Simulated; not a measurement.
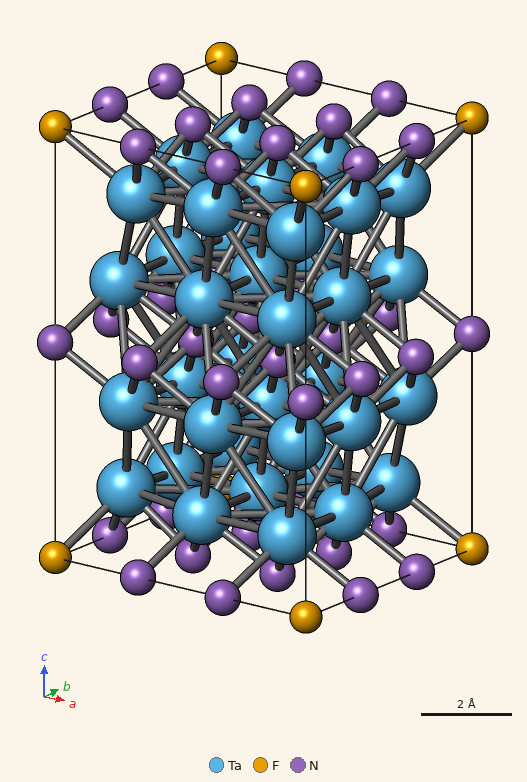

*The structure as given in the input (ball-and-stick view of the cell of the calculation, seen slightly off an axis). An atom can appear more than once, as a periodic image.*

## Run report: Ta$_{36}$N$_{17}$F (charge +1), single-point calculation (part 1 of 2)

System: Ta$_{36}$N$_{17}$F (defect cell, 54 atoms in the cell, total charge +1).
Method: DFT PBE, scalar-relativistic, plane waves, PAW, spin-polarised.

The structure derives from a Materials Project entry.

**Log**
```
Engine: dft, aarch64-unknown-linux-gnu
Pseudopotentials: kind: paw
Pseudopotential: Ta, paw, valence charge 13, recommended cutoff 420 eV (normal), Ta.paw
Pseudopotential: F, paw, valence charge 7, recommended cutoff 420 eV (normal), F.paw
Pseudopotential: N, paw, valence charge 5, recommended cutoff 420 eV (normal), N.paw
Functional definition: PBE
  parameter kappa = 0.804
  parameter beta = 0.06672455060314922
  exchange = pbe_x(kappa = kappa, mu = beta*pi^2/3)
  correlation = pbe_c(beta = beta)
Crystal: 54 atoms, lattice volume = 735.593 Å³
Basis set: ecut = 420 eV, 14385 PW (Γ), exchange–correlation on 128×128×144 points (8 copies of the dense FFT grid, shifted against one another)
Bands: 337, of which v1, the nominal top of the filled ones, is band 280 counted from 1 (279 counted from 0)
Symmetry: 1 space group operations
Space group: P1 (ITA 1), of the structure as read, at distance tolerance 9.0e-5 Å
Magnetic group: BNS 1.1 (UNI 1), of the structure as read, at distance tolerance 9.0e-5 Å
k-points: 5 of 9 (time reversal used)
Non-local potential: Ta, projectors of the file, l = 0: 3, l = 1: 2, l = 2: 2, l = 3: 1
Non-local potential: F, projectors of the file, l = 0: 2, l = 1: 2, l = 2: 1
Non-local potential: N, projectors of the file, l = 0: 2, l = 1: 2, l = 2: 1
PAW form: soft (Blöchl's): semilocal exchange-correlation on the pseudo side does not see the compensation charge
PAW one-centre angular grid: Ta, 590 points (default); XC on 64 Gauss nodes
PAW one-centre angular grid: F, 110 points (default); XC on 64 Gauss nodes
PAW one-centre angular grid: N, 110 points (default); XC on 64 Gauss nodes
Initial density: superposition of atomic densities (chi_scale 0.1, normalization cell, long waves kept (reshape's long-wave potential 0.49 eV rms))
Starting moments: Σ|m| = 1.4 μB on 7 of 54 sites
Initial wavefunctions: pseudopotential atomic-orbital guess
Functional: x = pbe(κ = 0.804, μ = 0.2195149727645171), c = pbe(β = 0.06672455060314922)
SCF iter   1: F=—  HF=-364947.770126 eV  |F-HF|=—  |Δ(HF+E_count)|=         —  Δρ=9.01e-2 (↑9.01e-2 ↓8.53e-2)  dr2=5.22e2  dr2_m=6.24e-2  M=0.394 μB ∫|m|=0.444 μB  β_m=0.30  ethr=3.10e-3  ⟨swp⟩=5.3  Hψ=12653  notcnv=0  defer=48
Mixer restart at iter 1: flushing history
preconditioner: auto → Kerker (q_TF=auto, 2.606 Å⁻¹)  [metal: Δε(μ)=0.006 eV  Ē_g=7.533 eV  σ=0.050 eV  W_gap=0.07  n_scr=212 (ndim 8)  ℏωp=22.5 eV  f_vac=0.000  D(μ)=36.35/eV (n_scr^D=338)]
spin=Collinear: Kerker preconditioning applied to the charge; magnetization (m = ρ↑ − ρ↓) channel mixes plain (no charge-response kernel on spin).
SCF iter   2: F=—  HF=-364972.297170 eV  |F-HF|=—  |Δ(HF+E_count)|=    2.45e1  Δρ=2.83e-2 (↑2.83e-2 ↓2.62e-2)  dr2=1.25e2  dr2_m=3.42e-2  M=0.182 μB ∫|m|=0.273 μB  β_m=0.35  ethr=3.10e-3  ⟨swp⟩=5.3  Hψ=12080  notcnv=0  defer=484
SCF iter   3: F=—  HF=-364961.989605 eV  |F-HF|=—  |Δ(HF+E_count)|=    1.03e1  Δρ=1.91e-2 (↑1.91e-2 ↓1.89e-2)  dr2=5.48e1  dr2_m=1.36e-2  M=0.062 μB ∫|m|=0.186 μB  β_m=0.57  ethr=3.10e-3  ⟨swp⟩=5.4  Hψ=4770  notcnv=0  defer=492
SCF iter   4: F=—  HF=-364955.784195 eV  |F-HF|=—  |Δ(HF+E_count)|=    6.21e0  Δρ=7.68e-3 (↑7.43e-3 ↓7.68e-3)  dr2=2.23e0  dr2_m=9.08e-4  M=-0.025 μB ∫|m|=0.034 μB  β_m=0.70  ethr=3.10e-3  ⟨swp⟩=7.0  Hψ=6884  notcnv=0  defer=502
SCF iter   5: F=—  HF=-364956.342071 eV  |F-HF|=—  |Δ(HF+E_count)|=   5.58e-1  Δρ=3.08e-3 (↑3.07e-3 ↓3.08e-3)  dr2=5.36e-1  dr2_m=2.32e-5  M=-0.003 μB ∫|m|=0.022 μB  β_m=0.73  ethr=3.99e-4  ⟨swp⟩=9.9  Hψ=9195  notcnv=0  defer=502
SCF iter   6: F=—  HF=-364956.161143 eV  |F-HF|=—  |Δ(HF+E_count)|=   1.81e-1  Δρ=1.22e-3 (↑1.17e-3 ↓1.22e-3)  dr2=9.39e-2  dr2_m=2.82e-5  M=0.002 μB ∫|m|=0.012 μB  β_m=0.87  ethr=9.60e-5  ⟨swp⟩=5.5  Hψ=5748  notcnv=0  defer=496
SCF iter   7: F=—  HF=-364956.182645 eV  |F-HF|=—  |Δ(HF+E_count)|=   2.15e-2  Δρ=6.58e-4 (↑6.57e-4 ↓6.58e-4)  dr2=3.84e-2  dr2_m=1.89e-6  M=-0.000 μB ∫|m|=0.006 μB  β_m=0.91  ethr=1.68e-5  ⟨swp⟩=3.3  Hψ=4813  notcnv=0  defer=494
SCF iter   8: F=—  HF=-364956.181410 eV  |F-HF|=—  |Δ(HF+E_count)|=   1.23e-3  Δρ=3.56e-4 (↑3.54e-4 ↓3.56e-4)  dr2=1.02e-2  dr2_m=8.63e-7  M=0.000 μB ∫|m|=0.004 μB  β_m=0.91  ethr=6.87e-6  ⟨swp⟩=3.2  Hψ=4793  notcnv=0  defer=494
SCF iter   9: F=—  HF=-364956.181829 eV  |F-HF|=—  |Δ(HF+E_count)|=   4.19e-4  Δρ=1.78e-4 (↑1.78e-4 ↓1.77e-4)  dr2=1.99e-3  dr2_m=1.27e-7  M=0.000 μB ∫|m|=0.002 μB  β_m=0.95  ethr=1.83e-6  ⟨swp⟩=2.7  Hψ=4766  notcnv=0  defer=494
SCF iter  10: F=—  HF=-364956.182020 eV  |F-HF|=—  |Δ(HF+E_count)|=   1.91e-4  Δρ=7.39e-5 (↑7.12e-5 ↓7.39e-5)  dr2=2.57e-4  dr2_m=4.00e-8  M=0.000 μB ∫|m|=0.001 μB  β_m=0.98  ethr=3.56e-7  ⟨swp⟩=2.8  Hψ=4873  notcnv=0  defer=494
SCF iter  11: F=—  HF=-364956.182006 eV  |F-HF|=—  |Δ(HF+E_count)|=   1.43e-5  Δρ=5.50e-5 (↑5.50e-5 ↓5.40e-5)  dr2=6.95e-5  dr2_m=4.31e-9  M=0.000 μB ∫|m|=0.000 μB  β_m=0.82  ethr=4.60e-8  ⟨swp⟩=3.2  Hψ=5801  notcnv=0  defer=494
SCF iter  12: F=—  HF=-364956.182027 eV  |F-HF|=—  |Δ(HF+E_count)|=   2.11e-5  Δρ=1.08e-5 (↑1.08e-5 ↓9.94e-6)  dr2=3.55e-6  dr2_m=2.47e-9  M=0.000 μB ∫|m|=0.000 μB  β_m=0.91  ethr=1.24e-8  ⟨swp⟩=2.8  Hψ=4742  notcnv=0  defer=494
SCF iter  13: F=—  HF=-364956.182028 eV  |F-HF|=—  |Δ(HF+E_count)|=   7.94e-7  Δρ=2.68e-6 (↑2.68e-6 ↓2.64e-6)  dr2=2.21e-7  dr2_m=8.29e-11  M=0.000 μB ∫|m|=0.000 μB  β_m=0.87  ethr=6.34e-10  ⟨swp⟩=3.4  Hψ=5600  notcnv=0  defer=494
SCF iter  14: F=-364956.182028 eV  HF=-364956.182028 eV  |F-HF|=2.26e-8  |Δ(HF+E_count)|=   2.53e-8  Δρ=9.89e-7 (↑9.89e-7 ↓9.83e-7)  dr2=3.45e-8  dr2_m=1.39e-11  M=0.000 μB ∫|m|=0.000 μB  ethr=1.79e-11  ⟨swp⟩=18.2  Hψ=18672  notcnv=0
SCF 1 converged in 14 iterations: F = -364956.182028 eV  dr2 = 3.45e-8
  greatest PAW one-centre occupation: 0.999 electrons in one spin orbital (limit 2), on the Ta atom at site 31 (counted from 0), in its partial waves of l = 0
```

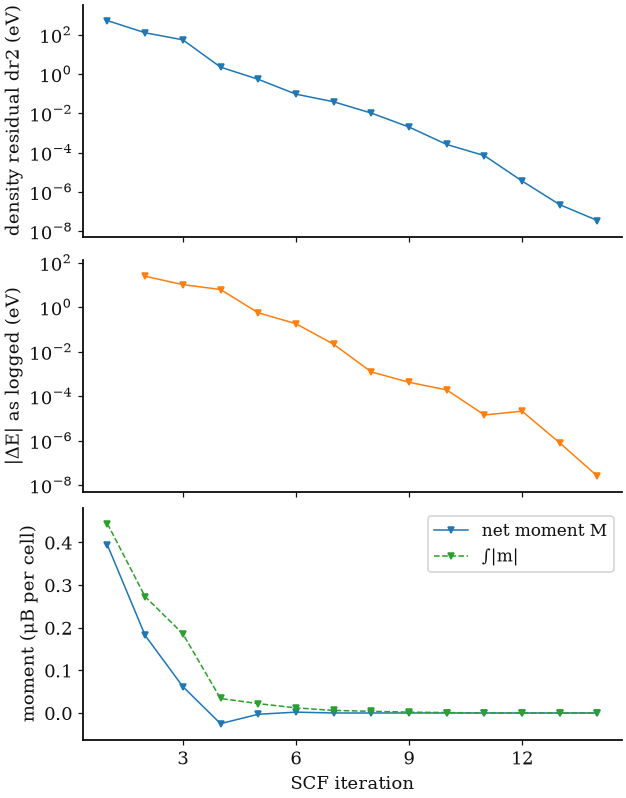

*Convergence of the self-consistent field: density residual dr2, size of the energy change and magnetic moment against the SCF iteration.*

The residual falls at every step. The net moment goes from 0.4 to 0.0 μB per cell, and ∫|m| falls to zero.

```
WARN: the starting moments were not kept: the SCF closed with an absolute magnetisation of 2.2e-5 μB, where they sum to 1.4 μB in size (7 sites). That is at most 0.1 of that sum. Measured as dr2_m measures the in/out step, that magnetisation stands 3.6e-12 eV from none, at or under the dr2_threshold of 1.0e-7 eV: it is no larger than a step whose dr2_m would equal this threshold. The system may hold no moment; this SCF shows only that its start led to no more than that. To try another start: raise the starting moments (crystal.atoms[].spin, magnetization.per_species, magnetization.initial_magnetization, or on a non-collinear deck that types none of these the spinor_matrix: blocks that start its atoms; where the total moment is fixed, keep their sum and leave initial_magnetization as it is; typed ones take the place of any that the run laid by itself, positive ones on a crystal's lanthanoids without a Hubbard term where scf.initial_density.shell_occupations: [] is typed) or, if the notice of its spin-set hold's release reads "site moments contracting" or "site moments show no strong build", lengthen the hold (scf.mixing.spin_hold: { on: { confirm: 4 } }). Each may lead to a state that holds a moment. A second SCF, from the converged charge density, with the starting moments and any scf.initial_density.shell_occupations laid on it anew, would have followed, and was not run: the deck does not ask for one (magnetization.retry_lost_moments is false, the default). To let it run, set magnetization.retry_lost_moments: true and run the deck again, where that key's refused combinations let it; where memory then withholds it, that run's warning says so.
SCF converged after 14 iterations
Magnetization: 0.0000 μB (279.5000 up, 279.5000 down)
Absolute magnetization: 0.0000 μB (∫|ρ↑−ρ↓|, with the PAW one-centre terms)
Spin contamination: 0.0000 ħ² per cell (⟨S²⟩ above its minimum at these occupations)
Per-site moments (μB) at R_I (Å): [(5.064921012328065e-8, 0.8875924996080942), (-2.6176712362071087e-8, 0.9005018663148037), (1.4210263989336573e-7, 0.8958042276235006), (2.992572023130241e-7, 0.8913768219570494), (8.25312446868278e-8, 0.8958547779228054), (2.5106404967514677e-7, 0.8905401904163587), (-4.5809282021626816e-7, 0.8985100291740561), (2.0425311991258195e-7, 0.9052168344503624), (-3.165746372456336e-8, 0.8990744947416215), (1.8310244947885387e-8, 0.9055254568508752), (3.0390908196950055e-7, 0.8958552151379311), (1.6608745500636268e-7, 0.8913377337119931), (-2.639212437788371e-8, 0.8879138801540591), (-3.0496581440197004e-7, 0.900324350592089), (-8.032947711047525e-8, 0.8984946803628545), (4.2915830661011996e-8, 0.9057126253424107), (2.760817424740894e-7, 0.887349125661715), (-1.809249804197509e-7, 0.9005735072206084), (-1.9666287184037305e-7, 0.9001714326911022), (3.399150273572557e-7, 0.887369946075692), (-2.820162813655773e-8, 0.9055397890987928), (-2.5488781026323627e-7, 0.8985567714790205), (-1.2035073126393265e-7, 0.9001820881247754), (-4.684598080257627e-8, 0.887728942309306), (1.1147164284161791e-7, 0.8901422384848969), (3.598553630413343e-7, 0.8959603026715346), (5.220008791999687e-8, 0.9058480960104545), (7.508213806956963e-8, 0.8983268488455795), (1.394791133611318e-7, 0.9051066950863328), (-3.877494630630038e-7, 0.8991799538379521), (3.8263834181072224e-7, 0.8914632418474552), (3.473824206786399e-9, 0.8960089541184824), (2.498461668892033e-7, 0.890736818085025), (1.7305816242189464e-7, 0.8956743847895398), (-2.472686096447246e-7, 0.8999162516907439), (1.7284191816000818e-7, 0.8878978521816729), (-1.8348906469870226e-7, 0.9740722433282484), (-1.2925138245598516e-7, 0.887349125661715), (-5.365763111163655e-8, 0.8917515704045197), (1.8104799135224966e-8, 0.8985535450204648), (-2.0546185335335695e-9, 0.8906954740687983), (1.4831268520563996e-8, 0.8984946803628545), (-6.226311667116633e-8, 0.8901422384848969), (6.88513442752139e-8, 0.8986530762854305), (-9.092505270917205e-8, 0.8913768219570494), (-7.542552510543665e-8, 0.8983268488455795), (-1.5344338383621262e-7, 0.9014752183454982), (-1.0274561241583449e-7, 0.8958042276235006), (-8.846433205050504e-8, 0.8913970156557165), (7.797603398812531e-8, 0.8985100291740561), (-1.6400268022226438e-7, 0.9012052217099215), (-1.0537502883681183e-7, 0.8956743847895398), (-8.096428422609416e-8, 0.8913377337119931), (-8.64781630168895e-8, 0.8983564774844144)]
Free energy (F): -364956.182028 eV
Harris-Foulkes:  -364956.182028 eV  (|F-HF|=2.26e-8)
Internal energy: -364956.159125 eV  (E = F + TS)
E sigma→0 (E₀):  -364956.170576 eV
Entropy (-TS):   -0.022903 eV (-0.424 meV/atom)
Fermi energy:    19.489254 eV
--- Per-component energies (eV) ---
  E_band       = -3265.214372
  E_kinetic    = 15608.280942
  E_local      = -22722.093973  (includes V_loc(G=0)·N_el)
  E_nonlocal   = 1349.035106
  E_hartree    = 7857.937867
  E_xc         = -8972.934616
  E_vxc        = -8757.496331  (∫ρ·V_xc dr)
  E_paw        = -304640.378161  (= ΣΔE_a)
  E_vpaw       = -4458.826750  (= ΣTr[D̂ρ^β])
  E_aug_tail   = 0.009323  (compensation charges beyond the density's cutoff)
  E_ewald      = -53436.015613
  E_smearing   = -0.022903  (= −TS)
  E_closure    = 0.000000  (closes the sum)
  E_deformation_potential = 26.767895  (in the stress; not in F)
  Σ components = -364956.182028   (vs F -364956.182028, Δ=0.00e0)
--- Forces (eV/Å), atoms counted from 1 ---
  atom   1  Ta    -0.01579894    -0.00979923     0.07726620
  atom   2  Ta    -0.04474077    -0.01317785     0.10779656
  atom   3  Ta     0.00715716     0.01858179     0.07505886
  atom   4  Ta     0.00916808    -0.01894480     0.01063651
  atom   5  Ta     0.01202383    -0.00808027     0.08716386
  atom   6  Ta    -0.00109500    -0.00802015     0.01056167
  atom   7  Ta     0.00427156    -0.03594499     0.06710799
  atom   8  Ta    -0.00069679    -0.03147659     0.04168545
  atom   9  Ta    -0.02601465     0.01452772     0.09163891
  atom  10  Ta    -0.03724967     0.01652290     0.03820814
  atom  11  Ta    -0.01507237    -0.02219258     0.07038611
  atom  12  Ta     0.01982873    -0.01104167     0.02010599
  atom  13  Ta    -0.02210034     0.00751323     0.05526988
  atom  14  Ta     0.04561467    -0.02613133     0.09642564
  atom  15  Ta     0.02734668     0.00316156     0.07378631
  atom  16  Ta     0.02775100     0.00600544     0.03619110
  atom  17  Ta    -0.00409044     0.02382863     0.07594707
  atom  18  Ta    -0.00807096     0.03322052     0.11561105
  atom  19  Ta    -0.01954295    -0.04772990    -0.10307273
  atom  20  Ta    -0.00432250     0.01898893    -0.05452478
  atom  21  Ta    -0.02794030    -0.00855792    -0.04240863
  atom  22  Ta    -0.02258967    -0.01315813    -0.07733565
  atom  23  Ta    -0.01429095     0.01858164    -0.10685750
  atom  24  Ta    -0.03348934     0.02728846    -0.09305417
  atom  25  Ta     0.00946100    -0.00152476    -0.01052176
  atom  26  Ta     0.01970158     0.00374244    -0.08383189
  atom  27  Ta     0.01351330    -0.00519865    -0.03720504
  atom  28  Ta     0.02516433    -0.01914829    -0.05649423
  atom  29  Ta    -0.00721693     0.03968761    -0.04257146
  atom  30  Ta    -0.00550367     0.03326461    -0.08536658
  atom  31  Ta    -0.00144866     0.00133579    -0.01617045
  atom  32  Ta    -0.00918153     0.01078940    -0.07770005
  atom  33  Ta     0.00470285     0.00501609    -0.01138283
  atom  34  Ta     0.00565305    -0.01137844    -0.08429475
  atom  35  Ta     0.03458055     0.04411675    -0.09969437
  atom  36  Ta     0.00553259     0.01059574    -0.06099745
  atom  37  F     -0.01838734     0.01681823    -0.00414326
  atom  38  N      0.00800764    -0.01326117     0.00180700
  atom  39  N     -0.00484517     0.01099642     0.00999009
  atom  40  N      0.01342150    -0.01098574     0.00198199
  atom  41  N      0.00013696    -0.00396715     0.00085353
  atom  42  N      0.00826026     0.00019421    -0.00174802
  atom  43  N      0.00339728    -0.00455043    -0.00182372
  atom  44  N      0.00455943    -0.01111870    -0.00153937
  atom  45  N      0.00833286     0.01076997    -0.00381784
  atom  46  N      0.00081267    -0.00339252    -0.00425888
  atom  47  N      0.00328792    -0.00051003     0.02479058
  atom  48  N      0.00621944    -0.01293624     0.01478895
  atom  49  N     -0.00772891     0.00167536     0.00871777
  atom  50  N      0.00122266    -0.00999687     0.00208994
  atom  51  N      0.00380726     0.00003830    -0.02719717
  atom  52  N      0.01555939    -0.01078576    -0.01568662
  atom  53  N      0.00199597    -0.00548905    -0.00740053
  atom  54  N      0.00092073     0.00124593    -0.00477106
  max |Σ_I F_I| component: 8.48e-6 eV/Å
--- Band table (eV; the first three rows and the last of 10) ---
  k-point 0 ↑: bands = ["-49.0677", "-49.0563", "-49.0456", "-49.0443", "-49.0358", "-49.0349", "-49.0299", "-49.0237", "-49.0211", "-49.0208", ... 127 levels left out ..., "-15.1879", "-15.1874", "-15.1633", "-15.1629", "-15.1567", "-15.1564", "-15.0759", "-7.8347", "2.2521", "2.4835", "2.7822", "2.8709", "2.8713", "2.8714", "2.8858", "2.8861", "2.9108", "2.9110", "2.9158", "2.9368", "2.9371", "3.0774", "3.1109", "3.1149", "3.1700", "9.8406", "9.8437", "9.9327", "10.7371",
      "11.3387", "11.3725", "11.3731", "11.3878", "11.4035", "11.4298", "11.4299", "11.5617", "11.5625", "11.6191", "11.6552", "11.7468", "11.7471", "12.0002", "12.0007", "12.1309", "12.1313", "12.3132", "12.3134", "12.6812", "12.6815", "12.7151", "12.7159", "12.7618", "12.7732", "12.8538", "12.8543", "12.8832", "12.8839", "12.8921", "13.0305", "13.0317", "13.1882", "13.2458", "13.3227", "13.3473", "13.3493", "13.3737", "13.4229", "13.4239",
      "13.4377", "13.4803", "13.4819", "13.5186", "13.5322", "13.5745", "13.5756", "13.5857", "13.5865", "13.6848", "14.4746", "15.4588", "15.4597", "15.4922", "15.4934", "15.5295", "15.5336", "16.0779", "16.1525", "16.1535", "16.1539", "16.1549", "16.1931", "16.2301", "16.2747", "16.5562", "16.5566", "16.5929", "16.6118", "16.6323", "16.6459", "16.6480", "16.7808", "16.7911", "16.7916", "16.8007", "16.8008", "16.8664", "16.8666", "16.9474",
      "16.9477", "16.9577", "16.9636", "17.0542", "17.1330", "17.5898", "17.5908", "17.6057", "17.6066", "17.6719", "17.6930", "17.7068", "17.7086", "17.7519", "17.7533", "17.7781", "17.7786", "17.8215", "17.8995", "17.9330", "17.9345", "18.5209", "18.5217", "18.8401", "18.9026", "19.1470", "19.1477", "19.3676", "19.3695", "19.4483", "19.6088", "19.6110", "19.6685", "19.6695", "19.8874", "19.9099", "19.9199", "19.9242", "19.9636", "20.0934",
      "20.1019", "20.1024", "20.2118", "20.2134", "20.2598", "20.3249", "20.3270", "20.3698", "20.4360", "20.4371", "20.5130", "20.5145", "20.5219", "20.6531", "20.6567", "20.6610", "20.7945", "20.7967", "20.9575", "21.0092", "21.0104", "21.1131", "21.1149", "21.2678", "21.2688", "21.3525", "21.4260", "21.4284", "21.4458", "21.5037", "21.6856", "21.6878", "21.6959", "21.7487", "21.8266", "21.8294", "21.8720", "21.8750", "21.8772", "21.9441",
      "21.9448", "21.9650", "21.9673", "21.9929", "21.9947", "22.0057", "22.0568", "22.0905", "22.1230", "22.2025", "22.2056"]
```

Timing: the run behind this (54 atoms in its input) needed 7.8 min of wall time on 8 threads of Arm Neoverse N1, with a peak memory of 8.7 GiB. The command was `dft run input.yaml --threads 8 --pin off --max-ram 16384MiB --backend cpu --events-out ev --progress --plain --runs-dir out`. The host was shared with other jobs. The program was a development build.
